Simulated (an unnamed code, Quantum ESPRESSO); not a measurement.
# Lattice dynamics of BeSe (F-43m) in two programs, part 2 of 4

Aim: the phonon dispersion of BeSe (F-43m), checked by a second program.

Quantum ESPRESSO 7.5; DFT LDA, scalar-relativistic, plane waves, GBRV ultrasoft pseudopotentials.

So far. Step 2 (A probe with smearing): A gap of 2.4 eV opens on this mesh, so the crystal is taken as an insulator; the start stands at 0.81 GPa. Step 4 (Self-consistent run for the response): The cell stands at 0.004 GPa, close enough for phonons. The relaxed cell has a = 5.085 Å (conventional setting).

The database entry behind the starting cell differs from later determinations by our own check (about 1.3 % short), so it need not match the best structure at ambient conditions.

### 5. Phonons on a q mesh

Linear response treats each wavevector in the unit cell, with no supercell; the 4×4×4 mesh fixes the range of the force constants to be had.

File ph.in:

```
phonons
&INPUTPH
  prefix = 'x'
  outdir = './tmp'
  fildyn = 'x.dyn'
  tr2_ph = 1.0d-18
  epsil  = .true.
  ldisp  = .true.
  nq1    = 4
  nq2    = 4
  nq3    = 4
/
```

The run is started by

```bash
$ OMP_NUM_THREADS=1 mpirun -n 2 ph.x -nk 2 -in ph.in > ph.out
```

Numbers of over 12 decimals in the logs are rounded to 6 here.

Log:

```text
[banners, grids, parts of the stress and lines that vanish by symmetry left out]
[banner, memory and clock lines left out]
Program PHONON v.7.5

[...]
Exchange-correlation= PZ
                           (   1   1   0   0   0   0   0)
[...]
(   8 q-points):
[...]
kinetic-energy cut-off    =      45.0000  Ry
     charge density cut-off    =     270.0000  Ry
     convergence threshold     =      1.0E-18
[...]
Exchange-correlation= PZ
                           (   1   1   0   0   0   0   0)
[...]
q = (   0.0000000   0.0000000   0.0000000 )
     25 Sym.Ops. (with q -> -q+G )
     G cutoff =  631.4108  (  16529 G-vectors)     FFT grid: ( 36, 36, 36)
     G cutoff =  420.9406  (   9185 G-vectors)  smooth grid: ( 30, 30, 30)
     number of k points=    29
[...]
Mode symmetry, T_d (-43m)  point group:
[...]
Dielectric constant
[...]
End of electric fields calculation
          Dielectric constant in cartesian axis
          (       6.196418662      -0.000000000      -0.000000000 )
          (      -0.000000000       6.196418662       0.000000000 )
          (      -0.000000000      -0.000000000       6.196418662 )
          Effective charges (d Force / dE) in cartesian axis without acoustic sum rule applied (asr)
           atom    1  Be    Mean Z*:        1.49160
      Ex  (        1.49160       -0.00000       -0.00000 )
      Ey  (       -0.00000        1.49160        0.00000 )
      Ez  (       -0.00000        0.00000        1.49160 )
           atom    2  Se    Mean Z*:       -1.49415
      Ex  (       -1.49415       -0.00000        0.00000 )
      Ey  (       -0.00000       -1.49415        0.00000 )
      Ez  (        0.00000        0.00000       -1.49415 )
          Effective charges Sum: Mean:       -0.00255
[...]
Effective charges (d Force / dE) in cartesian axis with asr applied:
           atom    1  Be    Mean Z*:        1.49288
[...]
atom    2  Se    Mean Z*:       -1.49288
[...]
Representation #   1 modes #   1   2   3
[...]
End of self-consistent calculation
     Convergence has been achieved
     Representation #   2 modes #   4   5   6
[...]
End of self-consistent calculation
     Convergence has been achieved
[...]
Dielectric constant in cartesian axis
          (       6.196418662      -0.000000000      -0.000000000 )
          (      -0.000000000       6.196418662       0.000000000 )
          (      -0.000000000      -0.000000000       6.196418662 )
          Effective charges (d Force / dE) in cartesian axis without acoustic sum rule applied (asr)
           atom    1  Be    Mean Z*:        1.49160
      Ex  (        1.49160       -0.00000       -0.00000 )
      Ey  (       -0.00000        1.49160        0.00000 )
      Ez  (       -0.00000        0.00000        1.49160 )
           atom    2  Se    Mean Z*:       -1.49415
      Ex  (       -1.49415       -0.00000        0.00000 )
      Ey  (       -0.00000       -1.49415        0.00000 )
      Ez  (        0.00000        0.00000       -1.49415 )
          Effective charges Sum: Mean:       -0.00255
[...]
Effective charges (d Force / dE) in cartesian axis with asr applied:
           atom    1  Be    Mean Z*:        1.49288
[...]
atom    2  Se    Mean Z*:       -1.49288
[...]
Effective charges (d P / du) in cartesian axis
[...]
q = (    0.000000000   0.000000000   0.000000000 )
[...]
freq (    1) =      -0.209012 [THz] =      -6.971883 [cm-1]
     freq (    2) =      -0.209012 [THz] =      -6.971883 [cm-1]
     freq (    3) =      -0.209012 [THz] =      -6.971883 [cm-1]
     freq (    4) =      15.675847 [THz] =     522.889988 [cm-1]
     freq (    5) =      15.675847 [THz] =     522.889988 [cm-1]
     freq (    6) =      15.675847 [THz] =     522.889988 [cm-1]
[...]
Mode symmetry, T_d (-43m)  point group:
     freq (   1-   3) =         -7.0  [cm-1]   --> T_2  G_15 P_4   I+R
     freq (   4-   6) =        522.9  [cm-1]   --> T_2  G_15 P_4   I+R
[...]
Mode symmetry, C_3v (3m)   point group:
[...]
Representation #   1 mode #   1
[...]
End of self-consistent calculation
     Convergence has been achieved
     Representation #   2 mode #   2
[...]
End of self-consistent calculation
     Convergence has been achieved
     Representation #   3 modes #   3   4
[...]
Convergence has been achieved
     Representation #   4 modes #   5   6
[...]
Convergence has been achieved
[...]
q = (   -0.250000000   0.250000000  -0.250000000 )
[...]
freq (    1) =       2.308089 [THz] =      76.989573 [cm-1]
     freq (    2) =       2.308089 [THz] =      76.989573 [cm-1]
     freq (    3) =       4.788573 [THz] =     159.729614 [cm-1]
     freq (    4) =      15.385400 [THz] =     513.201695 [cm-1]
     freq (    5) =      15.385400 [THz] =     513.201695 [cm-1]
     freq (    6) =      17.409520 [THz] =     580.719083 [cm-1]
[...]
Mode symmetry, C_3v (3m)   point group:
     freq (   1-   2) =         77.0  [cm-1]   --> E    L_3
     freq (   3-   3) =        159.7  [cm-1]   --> A_1  L_1
     freq (   4-   5) =        513.2  [cm-1]   --> E    L_3
     freq (   6-   6) =        580.7  [cm-1]   --> A_1  L_1
[...]
Mode symmetry, C_3v (3m)   point group:
[...]
Representation #   1 mode #   1
[...]
Convergence has been achieved
     Representation #   2 mode #   2
[...]
Convergence has been achieved
     Representation #   3 modes #   3   4
[...]
Convergence has been achieved
     Representation #   4 modes #   5   6
[...]
Convergence has been achieved
[...]
q = (    0.500000000  -0.500000000   0.500000000 )
[...]
freq (    1) =       2.955795 [THz] =      98.594701 [cm-1]
     freq (    2) =       2.955795 [THz] =      98.594701 [cm-1]
[...]
Mode symmetry, C_3v (3m)   point group:
     freq (   1-   2) =         98.6  [cm-1]   --> E    L_3
     freq (   3-   3) =        221.7  [cm-1]   --> A_1  L_1
     freq (   4-   5) =        511.2  [cm-1]   --> E    L_3
     freq (   6-   6) =        580.2  [cm-1]   --> A_1  L_1
[...]
Mode symmetry, C_2v (mm2)  point group:
[...]
Convergence has been achieved
[...]
Convergence has been achieved
[...]
Convergence has been achieved
[...]
Convergence has been achieved
[...]
q = (    0.000000000   0.500000000   0.000000000 )
[...]
Mode symmetry, C_2v (mm2)  point group:
     freq (   1-   1) =        107.0  [cm-1]   --> B_1  D_3  S_3
     freq (   2-   2) =        107.0  [cm-1]   --> B_2  D_4  S_4
     freq (   3-   3) =        161.7  [cm-1]   --> A_1  D_1  S_1
     freq (   4-   4) =        495.5  [cm-1]   --> B_1  D_3  S_3
     freq (   5-   5) =        495.5  [cm-1]   --> B_2  D_4  S_4
     freq (   6-   6) =        599.3  [cm-1]   --> A_1  D_1  S_1
[...]
Mode symmetry, C_s (m)     point group:
[...]
q = (    0.750000000  -0.250000000   0.750000000 )
[...]
Mode symmetry, C_s (m)     point group:
     freq (   1-   1) =        125.0  [cm-1]   --> A''
     freq (   2-   2) =        159.2  [cm-1]   --> A'
     freq (   3-   3) =        204.5  [cm-1]   --> A'
     freq (   4-   4) =        491.7  [cm-1]   --> A''
     freq (   5-   5) =        499.1  [cm-1]   --> A'
     freq (   6-   6) =        573.6  [cm-1]   --> A'
[...]
Mode symmetry, C_s (m)     point group:
[...]
q = (    0.500000000   0.000000000   0.500000000 )
[...]
Mode symmetry, C_s (m)     point group:
     freq (   1-   1) =        111.4  [cm-1]   --> A''
     freq (   2-   2) =        157.3  [cm-1]   --> A'
     freq (   3-   3) =        189.6  [cm-1]   --> A'
     freq (   4-   4) =        502.7  [cm-1]   --> A''
     freq (   5-   5) =        511.0  [cm-1]   --> A'
     freq (   6-   6) =        552.3  [cm-1]   --> A'
[...]
Mode symmetry, D_2d (-42m) point group:
[...]
Representation #   3 modes #   3   4
[...]
Convergence has been achieved
     Representation #   4 modes #   5   6
[...]
Convergence has been achieved
[...]
q = (    0.000000000  -1.000000000   0.000000000 )
[...]
freq (    5) =      14.399543 [THz] =     480.317052 [cm-1]
     freq (    6) =      18.659000 [THz] =     622.397252 [cm-1]
[...]
Mode symmetry, D_2d (-42m) point group:
     freq (   1-   2) =        138.4  [cm-1]   --> E    X_5  W_3
     freq (   3-   3) =        223.3  [cm-1]   --> A_1  X_1  W_1
     freq (   4-   5) =        480.3  [cm-1]   --> E    X_5  W_3
     freq (   6-   6) =        622.4  [cm-1]   --> B_2  X_3  W_2
[...]
Mode symmetry, S_4 (-4)    point group:
[...]
Convergence has been achieved
[...]
Convergence has been achieved
[...]
Convergence has been achieved
[...]
Convergence has been achieved
     Representation #   5 mode #   5
[...]
End of self-consistent calculation
     Convergence has been achieved
     Representation #   6 mode #   6
[...]
End of self-consistent calculation
     Convergence has been achieved
[...]
q = (   -0.500000000  -1.000000000   0.000000000 )
[...]
freq (    1) =       4.889147 [THz] =     163.084382 [cm-1]
     freq (    2) =       5.218942 [THz] =     174.085157 [cm-1]
     freq (    3) =       5.937760 [THz] =     198.062363 [cm-1]
     freq (    4) =      14.428563 [THz] =     481.285067 [cm-1]
     freq (    5) =      15.488052 [THz] =     516.625817 [cm-1]
     freq (    6) =      16.321113 [THz] =     544.413740 [cm-1]
[...]
Mode symmetry, S_4 (-4)    point group:
     freq (   1-   1) =        163.1  [cm-1]   --> E*   W_2
     freq (   2-   2) =        174.1  [cm-1]   --> B    W_3
     freq (   3-   3) =        198.1  [cm-1]   --> A    W_1
     freq (   4-   4) =        481.3  [cm-1]   --> B    W_3
     freq (   5-   5) =        516.6  [cm-1]   --> E*   W_2
     freq (   6-   6) =        544.4  [cm-1]   --> E    W_4
```

This step gave:

- miss of the charge sum rule: 0.002550 e
- largest acoustic frequency at the zone centre before the sum rule: -6.97 cm⁻¹
- highest optical zone-centre mode (no LO-TO term): 522.9 cm⁻¹
- lowest optical zone-centre mode: 522.9 cm⁻¹
- mean high-frequency dielectric constant: 6.196
- largest Born charge in size (third of the trace): 1.494 e
- lowest mode on the q mesh (acoustic ones at the zone centre apart): 76.99 cm⁻¹

Frequencies (cm⁻¹) at each irreducible wavevector; negative means imaginary. Frequencies by wavevector:

```tsv
q (fractions)	star	mode 1	mode 2	mode 3	mode 4	mode 5	mode 6
0 0 0	1	-6.97	-6.97	-6.97	522.9	522.9	522.9
0 0 0.25	8	76.99	76.99	159.7	513.2	513.2	580.7
0 0 -0.5	4	98.59	98.59	221.7	511.2	511.2	580.2
0 0.25 0.25	6	107	107	161.7	495.5	495.5	599.3
0 0.25 -0.5	24	125	159.2	204.5	491.7	499.1	573.6
0 0.25 -0.25	12	111.4	157.3	189.6	502.7	511	552.3
0 -0.5 -0.5	3	138.4	138.4	223.3	480.3	480.3	622.4
0.25 -0.5 -0.25	6	163.1	174.1	198.1	481.3	516.6	544.4
```

Born charge (rows field, columns displacement), before the sum rule (e), principal values of the symmetric part by kind of site:

```tsv
atom	atoms with these values	low	middle	high	mean
Be1	1	1.49	1.49	1.49	1.49
Se2	1	-1.49	-1.49	-1.49	-1.49
```

In full for Se2:

```
-1.49  0.00  0.00
 0.00 -1.49  0.00
 0.00  0.00 -1.49
```

High-frequency dielectric tensor:

```
6.20 0.00 0.00
0.00 6.20 0.00
0.00 0.00 6.20
```

The acoustic modes at Γ come out as far as 7.0 cm⁻¹ from zero, where they should vanish, a small numerical error; the Born charges miss their sum rule by 0.0026 e, which is good.

### 6. Force constants in real space

The dynamical matrices of the mesh are Fourier-transformed to force constants in real space, after the long-range dipole part is taken out.

File q2r.in:

```
&INPUT
  fildyn = 'x.dyn'
  zasr   = 'simple'
  flfrc  = 'x.fc'
/
```

The run is started by

```bash
$ q2r.x < q2r.in > q2r.out
```

Log:

```text
[banners, grids, parts of the stress and lines that vanish by symmetry left out]
[banner, memory and clock lines left out]
Program Q2R v.7.5

  reading grid info from file x.dyn0

  reading force constants from file x.dyn1
 macroscopic fields = T
   6.19642  -0.00000  -0.00000
  -0.00000   6.19642  -0.00000
[...]
na=            1
[...]
na=            2
[...]
-0.00000  -1.49415   0.00000
   0.00000   0.00000  -1.49415
  alpha Ewald:    2.338559
  nqs=            1
 q=   0.00000000  0.00000000  0.00000000
  reading force constants from file x.dyn2
  alpha Ewald:    2.338559
  nqs=            8
 q=  -0.25000000  0.25000000 -0.25000000
[...]
reading force constants from file x.dyn7
  alpha Ewald:    2.338559
  nqs=            3
[...]
reading force constants from file x.dyn8
  alpha Ewald:    2.338559
  nqs=            6
[...]
q=   0.00000000 -0.50000000 -1.00000000
 q=   0.00000000  0.50000000 -1.00000000

      q-space grid ok, #points =   64

      fft-check success (sum of imaginary terms < 10^-12)
```

### 7. Interpolated phonon bands

From the force constants any wavevector is cheap; points of the mesh come back as solved, but for the sum rule and, in polar crystals, the LO-TO term at Γ; the rest is interpolation.

File matdyn.in:

```
&INPUT
  asr              = 'simple'
  flfrc            = 'x.fc'
  flfrq            = 'x.freq'
  flvec            = 'x.modes'
  q_in_band_form   = .true.
  q_in_cryst_coord = .true.
/
8
  0.0000000   0.0000000   0.0000000  12  ! GAMMA
 -0.0000000   0.5000000   0.5000000  12  ! X
 -0.0000000   0.6250000   0.3750000   1  ! U
 -0.3750000   0.3750000   0.0000000  12  ! K
  0.0000000   0.0000000   0.0000000  12  ! GAMMA
 -0.0000000   0.5000000   0.0000000  12  ! L
 -0.2500000   0.5000000   0.2500000  12  ! W
 -0.0000000   0.5000000   0.5000000   1  ! X
```

The run is started by

```bash
$ matdyn.x -in matdyn.in > matdyn.out
```

Log:

```text
[banner, memory and clock lines left out]
Program MATDYN v.7.5

 mass for atomic type   1 not given; uses mass from file x.fc
 mass for atomic type   2 not given; uses mass from file x.fc
```

Numbers from this step:

```yaml
lowest_frequency_on_the_path: 0 cm⁻¹
```

Matdyn.x, sum rule simple. The phonon branches at the labelled points (cm⁻¹):

```tsv
point	branch 1	branch 2	branch 3	branch 4	branch 5	branch 6
Γ	0	0	0	523	523	583
X	138	138	223	480	480	622
U	134	178	207	488	488	577
jump to K	134	178	207	488	488	577
Γ	0	0	0	523	523	583
L	99	99	222	511	511	580
W	163	174	198	481	517	544
X	138	138	223	480	480	622
```

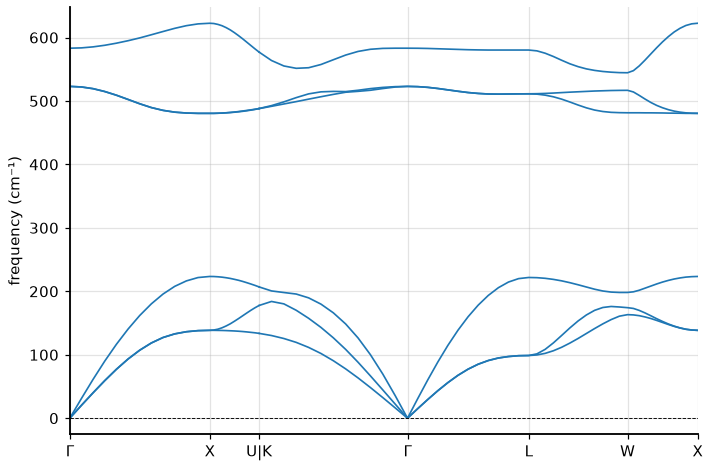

Phonon branches along the path.

All branches are real along the path.

### 8. Density of states

Sums over the zone need many more wavevectors than were solved, so the interpolation is sampled on a dense mesh.

File matdyn.in:

```
&INPUT
  asr    = 'simple'
  flfrc  = 'x.fc'
  dos    = .true.
  fldos  = 'x.dos'
  nk1    = 15
  nk2    = 15
  nk3    = 15
  deltaE = 1.0
/
```

The run is started by

```bash
$ matdyn.x -in matdyn.in > matdyn.out
```

Log:

```text
[banner, memory and clock lines left out]
Program MATDYN v.7.5

 mass for atomic type   1 not given; uses mass from file x.fc
 mass for atomic type   2 not given; uses mass from file x.fc
```

This step gave:

- share of modes beyond 3i cm⁻¹ on the dense interpolated mesh: 0
- zero-point energy per atom: 62.64 meV
- heat capacity at 300 K: 19.47 J/(mol atoms K)
- vibrational entropy at 300 K: 21.36 J/(mol atoms K)

The phonon density of states has structure finer than the step of the table below, so its rows give means over 25 cm⁻¹, whole bins alone (the curve runs from 0 to 620 cm⁻¹). Peaks (cm⁻¹: height): total 140.0: 0.0344, 204.0: 0.0457, 484.0: 0.0581, 512.0: 0.106, 576.0: 0.0279; Be 484.0: 0.0535, 512.0: 0.0983, 576.0: 0.0272; Se 140.0: 0.0319, 204.0: 0.0451, 512.0: 0.00806.

Tetrahedra. Table of phonon density of states by wavenumber; means over each step; values in 1/cm⁻¹/cell:

```tsv
wavenumber (cm⁻¹)	total	Be	Se
25	3.3e-4	3.3e-5	3.0e-4
50	0.00174	1.7e-4	0.00157
75	0.00501	4.7e-4	0.00454
100	0.0164	0.00141	0.0150
125	0.0277	0.00215	0.0255
150	0.0242	0.00165	0.0226
175	0.0147	8.2e-4	0.0139
200	0.0252	4.0e-4	0.0248
225	0.00464	3.5e-5	0.00460
250	0	0	0
275	0	0	0
300	0	0	0
325	0	0	0
350	0	0	0
375	0	0	0
400	0	0	0
425	0	0	0
450	0	0	0
475	0.0127	0.0117	0.00100
500	0.0516	0.0477	0.00393
525	0.0153	0.0140	0.00122
550	0.0107	0.0105	1.4e-4
575	0.0230	0.0223	6.6e-4
600	0.00606	0.00592	1.4e-4
```

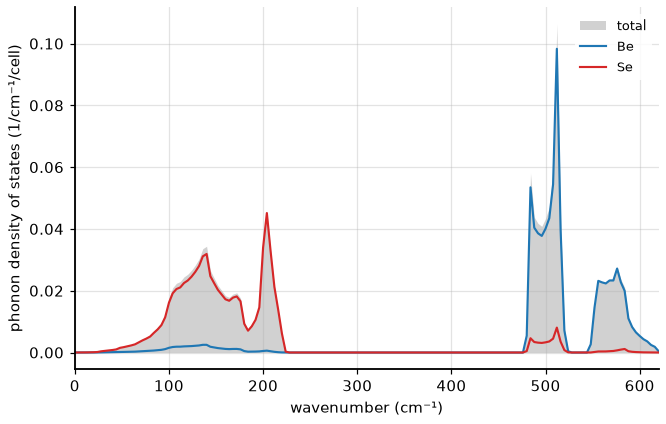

Phonon density of states against wavenumber.

Harmonic thermodynamic functions per atom, summed over the density of states scaled to three modes an atom; melting is ignored. Thermodynamic functions:

```tsv
T (K)	F_vib (meV/atom)	S (J/mol-atom/K)	C_V (J/mol-atom/K)
0	62.64	0	0
50	62.46	1.447	3.732
100	60.6	5.827	8.99
200	50.11	14.22	15.58
300	31.55	21.36	19.47
400	6.25	27.27	21.5
500	-24.63	32.2	22.61
600	-60.23	36.38	23.27
700	-99.86	40.01	23.69
800	-143	43.19	23.97
900	-189.3	46.02	24.17
1000	-238.3	48.58	24.31
```

At 300 K the heat capacity has reached 78 % of the Dulong-Petit value.

### 9. Zone-centre analysis

A rigid shift of the crystal must cost nothing, but grids and finite bases break this; the acoustic sum rule is imposed before the matrix is diagonalised again. With Born charges the intensities follow, and the static dielectric tensor.

File dynmat.in:

```
&INPUT
  fildyn = 'x.dyn1'
  asr    = 'simple'
  fileig = 'dynmat.eig'
  lperm  = .true.
/
```

The run is started by

```bash
$ dynmat.x -in dynmat.in > dynmat.out
```

Log:

```text
[banner, memory and clock lines left out]
Program DYNMAT v.7.5

     Reading Dynamical Matrix from file x.dyn1
     ...Force constants read
     ...epsilon and Z* read
     A direction for q was not specified:TO-LO splitting will be absent

     Polarizability (A^3 units)
     multiply by 0.366014 for Clausius-Mossotti correction
        13.589381   -0.000000   -0.000000
        -0.000000   13.589381   -0.000000
        -0.000000    0.000000   13.589381

     IR activities are in (D/A)^2/amu units

# mode   [cm-1]    [THz]      IR
    1     -0.00   -0.0000    0.0000
    2     -0.00   -0.0000    0.0000
    3     -0.00   -0.0000    0.0000
    4    523.01   15.6795    6.3565
    5    523.01   15.6795    6.3565
    6    523.01   15.6795    6.3565

Electronic dielectric permittivity tensor (relative, adimensional)
         6.196419   -0.000000   -0.000000
        -0.000000    6.196419   -0.000000
        -0.000000    0.000000    6.196419

 ... with zone-center polar mode contributions
         7.704562    0.000000    0.000000
         0.000000    7.704562    0.000000
         0.000000    0.000000    7.704562
```

Numbers from this step:

| Quantity | Value |
| --- | --- |
| highest optical zone-centre mode (no LO-TO term) | 523.0 cm⁻¹ |
| lowest optical zone-centre mode | 523.0 cm⁻¹ |
| mean static dielectric constant | 7.705 |

Unit eigenvectors of the mass-weighted matrix after the sum rule; no LO-TO term. Modes at Γ, with each element's share of the kinetic energy:

```tsv
mode	frequency (cm⁻¹)	symmetry	Be %	Se %
1	0.0	acoustic	10	90
2	0.0	acoustic	10	90
3	0.0	acoustic	10	90
4	523.0	T2	90	10
5	523.0	T2	90	10
6	523.0	T2	90	10
```

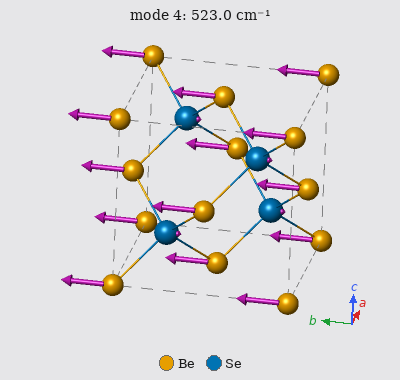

Displacement patterns of mode 4 at Γ; arrows are exaggerated. Bonds to atoms that aren't drawn are left out. Some periodic images of atoms are drawn too.

Degenerate modes summed, no LO-TO term. Infrared lines, with heights relative to the strongest:

```tsv
position (cm⁻¹)	lines merged	label	IR intensity, relative
523	3	T2	100
```

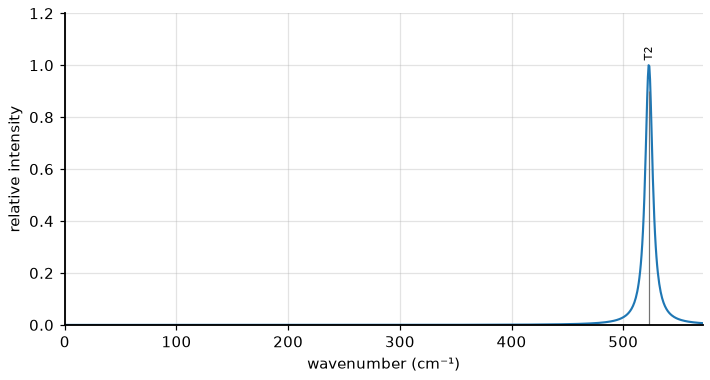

The infrared spectrum, broadened with Lorentzians of width 8 cm⁻¹; bars mark the lines.

Static dielectric tensor (ions relaxed, fixed cell):

```
7.70 0.00 0.00
0.00 7.70 0.00
0.00 0.00 7.70
```

The rule moves no optical mode by more than 0.2 cm⁻¹.

### 10. Sum rules set otherwise (asr no)

Without the rule the raw error of the acoustic modes shows.

File dynmat.in:

```
&INPUT
  fildyn = 'x.dyn1'
  asr    = 'no'
  fileig = 'dynmat.eig'
  lperm  = .true.
/
```

The run is started by

```bash
$ dynmat.x -in dynmat.in > dynmat.out
```

Log:

```text
[banner, memory and clock lines left out]
Program DYNMAT v.7.5

     Reading Dynamical Matrix from file x.dyn1
     ...Force constants read
     ...epsilon and Z* read
     A direction for q was not specified:TO-LO splitting will be absent

     Polarizability (A^3 units)
     multiply by 0.366014 for Clausius-Mossotti correction
        13.589381   -0.000000   -0.000000
        -0.000000   13.589381   -0.000000
        -0.000000    0.000000   13.589381

     IR activities are in (D/A)^2/amu units

# mode   [cm-1]    [THz]      IR
    1     -6.97   -0.2090    0.0000
    2     -6.97   -0.2090    0.0000
    3     -6.97   -0.2090    0.0000
    4    522.89   15.6758    6.3479
    5    522.89   15.6758    6.3479
    6    522.89   15.6758    6.3479

Electronic dielectric permittivity tensor (relative, adimensional)
         6.196419   -0.000000   -0.000000
        -0.000000    6.196419   -0.000000
        -0.000000    0.000000    6.196419

 ... with zone-center polar mode contributions
         7.703217    0.000000    0.000000
         0.000000    7.703217    0.000000
         0.000000    0.000000    7.703217
```

Numbers from this step:

```
highest optical zone-centre mode (no LO-TO term) : 522.9 cm⁻¹
lowest optical zone-centre mode                  : 522.9 cm⁻¹
mean static dielectric constant                  : 7.703
```

Zone-centre frequencies as printed; negative means imaginary. Modes:

```tsv
mode	frequency (cm⁻¹)
1	-6.97
2	-6.97
3	-6.97
4	522.9
5	522.9
6	522.9
```

Against the first rule no mode moves by more than 7.0 cm⁻¹.

(Part 2 of 4 ends here.)

[Host names and launcher messages were left out of these logs when they were recorded.]

[Logs are printed without paths, hosts, clocks, repeated set-up lines and the standing remarks that a program may print on its own settings, such as how far it seeks lower states.]

[Hosts, paths, dates, database ids (printed as entryN), source tags and the programs' standing remarks are cut or masked in the printed files.]
